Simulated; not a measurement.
# Quasiparticle gap of WS2 (layers cut from the bulk crystal), part 2 of 2

Aim: the quasiparticle gap of WS2 (layers cut from the bulk crystal), starting from PBE.

PBE, then G0W0 on it, plane waves, PAW. Known limits of the many-body steps: not at the basis limit; coarse mesh for a sheet; no spin-orbit coupling.

So far. Step 2 (The PBE band structure): The gap is direct, at (0.333, 0.333, 0.000). Step 3 (The quasiparticle correction): The gap on the mesh goes from 1.92 eV to 2.75 eV, a correction of +0.83 eV. Between the two edge states, bare exchange in place of the xc potential would open the gap by 4.74 eV, and correlation takes back 3.91 eV.

### 3. The quasiparticle correction (continued)

Level of this step: G0W0 on PBE, plane waves, PAW; PAW set soft_1.

Limits: finite bands, cutoff and mesh; coarse mesh for a sheet; no spin-orbit coupling. v1 is the top filled band, c1 the lowest empty one. The levels before and after the correction (eV, zero at the valence-band top of each column):

```
           conduction bottom  valence top
Kohn-Sham               1.92         0.00
     G0W0               2.75         0.00
```

```
                        level  occupation  energy (eV)
Kohn-Sham  (0.333 0.333 0) v2           2       -2.430
Kohn-Sham  (0.333 0.333 0) v1           2        0.000
Kohn-Sham  (0.333 0.333 0) c1           0        1.920
Kohn-Sham  (0.333 0.333 0) c2           0        3.294
     G0W0  (0.333 0.333 0) v2           2       -2.662
     G0W0  (0.333 0.333 0) v1           2        0.000
     G0W0  (0.333 0.333 0) c1           0        2.747
     G0W0  (0.333 0.333 0) c2           0        4.170
```

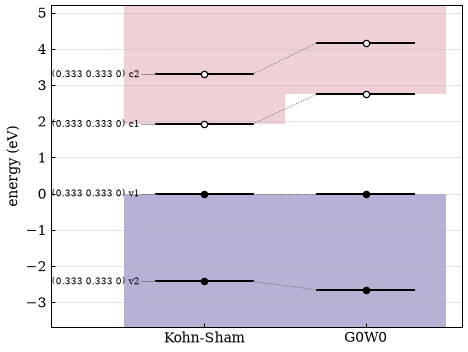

Levels before and after the correction. Shaded: valence and conduction bands. Filled marks are occupied levels, open marks empty ones.

The parts of the quasiparticle energy at the two band edges (eV; QP = start + Σx + Σc − Vxc):

```
 run               edge  start      Σx     Σc     Vxc     Z     QP
G0W0        valence top  -5.69  -18.82   0.51  -18.15  0.74  -5.85
G0W0  conduction bottom  -3.77  -15.84  -3.41  -19.91  0.75  -3.10
```

### 4. Spin-orbit coupling

The many-body steps leave out spin-orbit coupling, so its effect is taken from a two-component run, with twice the bands.

This step: DFT, PBE with spin-orbit coupling, plane waves, PAW; PAW set soft_1.

Input file input.yaml:

```yaml
crystal:
  lattice:
    - [3.1596916238, 0.0, 0.0]
    - [-1.5798458119, 2.7363732143, 0.0]
    - [0.0, 0.0, 29.5]
  atoms:
    - { symbol: S, position: [0.6666666667, 0.3333333333, 0.4465721937] }
    - { symbol: W, position: [0.3333333333, 0.6666666667, 0.5] }
    - { symbol: S, position: [0.6666666667, 0.3333333333, 0.5534278063] }
  periodic: [true, true, false]
kpoints:
  mp_grid: { grid: [9, 9, 1] }
  band_path:
    path: [[0.0, 0.0, 0.0], [0.5, 0.0, 0.0], [0.3333333333, 0.3333333333, 0.0]]
    npoints: 1
hamiltonian:
  xc: pbe
  pseudopotentials: { kind: paw_fr, paw: { folder: soft_1 } }
scf:
  occupations: { method: fixed }
  n_extra_bands: 10
magnetization:
  noncollinear: true
  spin_orbit: true
output:
  eigenvalues: true
```

Started as:

```
> dft run input.yaml --threads 2 --pin off --max-ram 73728MiB --backend cuda --events-out ev --progress --plain --runs-dir out --devices 1 --max-vram 13GiB
```

Numbers of over 12 decimals in the logs are rounded to 6 here.

What it wrote:

```text
[...]
GPUs: using 1 of 1 available (devices: 1).
[...]
non-collinear run that drives no moment, with spin-orbit: no starting moment large enough to seed its density (crystal.atoms[].spin), no starting occupations that ask for one, no magnetisation constraint and no magnetic field, so the semilocal B_xc is pinned to zero
[...]
GPU FFT provider: cuFFT
GPU libraries: cuBLAS 13.8.2, cuFFT 12.4.0, cuSOLVER 12.3.4
Crystal: 3 atoms, lattice volume = 255.060 Å³
Basis set: ecut = 420 eV, 4935 PW (Γ)
Bands: 36, of which v1, the nominal top of the filled ones, is band 26 counted from 1 (25 counted from 0)
Symmetry: 12 space group operations + 12 with time reversal
[...]
k-points: 12 of 81 (time reversal used)
Projection manifold: j_resolved (fully-relativistic pseudo-atomic orbitals)
[...]
GPU buffer pool allocated for 115200 grid points (all kernels)
[...]
SCF iter   1: F=—  HF=-12217.597870 eV  |F-HF|=—  |Δ(HF+E_count)|=         —  Δρ=2.21e-2  dr2=1.44e0  dr2_m=0.00e0 (ungated)  ethr=3.10e-3  |M|=0.00e0 ∫|m|=0.00e0 μB  |m|>n=0.0e0 m-floor=0.0e0 τ_xc=0.0e0  β_m=0.30  ⟨swp⟩=7.8  Hψ=2907  notcnv=0  defer=61
[...]
SCF iter   9: F=-12217.151001 eV  HF=-12217.151001 eV  |F-HF|=2.66e-8  |Δ(HF+E_count)|=   1.93e-8  Δρ=3.06e-6  dr2=3.20e-8  dr2_m=0.00e0 (ungated)  ethr=3.85e-10  |M|=0.00e0 ∫|m|=0.00e0 μB  |m|>n=0.0e0 m-floor=0.0e0 τ_xc=0.0e0  ⟨swp⟩=30.2  Hψ=4034  notcnv=0
SCF 1 converged in 9 iterations: F = -12217.151001 eV  dr2 = 3.20e-8
[...]
SCF converged after 9 iterations
Magnetization: |M| = 0.0000 μB,  M = (+0.0000, +0.0000, +0.0000) μB
Absolute magnetization: 0.0000 μB (∫|m|)
  site 0: m = (+0.0000, +0.0000, +0.0000) μB, |m| = 0.0000 μB  (R = 0.99 Å)
  site 1: m = (+0.0000, +0.0000, +0.0000) μB, |m| = 0.0000 μB  (R = 0.99 Å)
  site 2: m = (+0.0000, +0.0000, +0.0000) μB, |m| = 0.0000 μB  (R = 0.99 Å)
Free energy (F): -12217.151001 eV
[...]
Internal energy: -12217.151001 eV  (E = F + TS)
E sigma→0 (E₀):  -12217.151001 eV
Fermi energy:    -5.466420 eV
[...]
--- Band table (eV; the first three rows and the last of 12) ---
  k-point 0: bands = [... 22 lower, -7.1426, -7.1426, -5.7850, -5.7850, -2.8240, -2.8240, -2.7970, -2.7970, ... 6 higher]
  k-point 1: bands = [... 22 lower, -7.0586, -7.0586, -5.8921, -5.8921, -3.1452, -3.1452, -2.8426, -2.8426, ... 6 higher]
  k-point 2: bands = [... 22 lower, -7.2749, -7.2749, -6.3966, -6.3966, -3.4870, -3.4870, -3.0257, -3.0257, ... 6 higher]
  k-point 11: bands = [... 22 lower, -8.1540, -8.0848, -5.8861, -5.4664, -3.8052, -3.7698, -2.4052, -2.3766, ... 6 higher]
```

Wall time 8.5 s (1 × NVIDIA H100 80GB HBM3 (shared by 6 runs) with 2 threads of AMD EPYC 7R13 (Zen 3), shared host); peak memory 0.95 GiB; 7 s of CPU time.

This step gave:

```
gap                             : 1.661 eV
valence top at                  : K
conduction bottom at            : K
least direct gap                : 1.661 eV
cell height                     : 29.5 Å
thickness between outer atoms   : 3.152 Å
ionisation potential (top face) : 5.466 eV
electron affinity (top face)    : 3.805 eV
```

The gap stands −0.26 eV against PBE.

With spin-orbit coupling the PBE gap goes from 1.920 eV to 1.661 eV, a change of −0.259 eV, read at the same corners and edge points and on the mesh. Added to the G0W0 gap, 2.747 eV, it gives 2.489 eV.

### 5. Results

| Property | Result |
| --- | --- |
| PBE gap | 1.92 eV, direct |
| G0W0 gap on the mesh | 2.75 eV, from k = (0.333, 0.333, 0.000) to k = (0.333, 0.333, 0.000) |
| with the spin-orbit change | 2.49 eV |
| GW settings | 9×9×1 mesh, 339 empty bands, screening to 70 eV, PAW set soft_1 files |
| known limits | not at the basis limit; coarse mesh for a sheet |

In words: The correction moves the gap on the mesh from 1.92 eV to 2.75 eV (+0.83 eV): the valence edge shifts by −0.16 eV and the conduction edge by +0.66 eV on the run's own scale; in a sheet such absolute shifts are far from their band limit. Z is 0.74 and 0.75 at the edges, as usual for well-defined quasiparticles. The GW step took 49 s, about 4.6 times the 11 s of the PBE step. The run is at finite bands, cutoff and mesh; with a second rung (148 bands and 38 eV gave 2.77 eV, 352 bands and 70 eV 2.75 eV), a line in one over the bands estimates the limit at 2.73 eV on this mesh. The mesh in the plane is coarse for a sheet; gap and any exciton binding can still move on denser ones.

[Paths, hosts, dates, memory and timing lines, banners, echoed tables and standing remarks are left out of the program output.]

[Logs are printed without paths, hosts, clocks, repeated set-up lines and the standing remarks that a program may print on its own settings, such as how far it seeks lower states.]

[Runs of the session that timed out or met a known fault of the program may be left out.]

[Cells called generated may have been cut or substituted from an entry of the Crystallography Open Database or the Materials Project.]

[Hosts, paths, dates, database ids (printed as entryN), source tags and the programs' standing remarks are cut or masked in the printed files.]
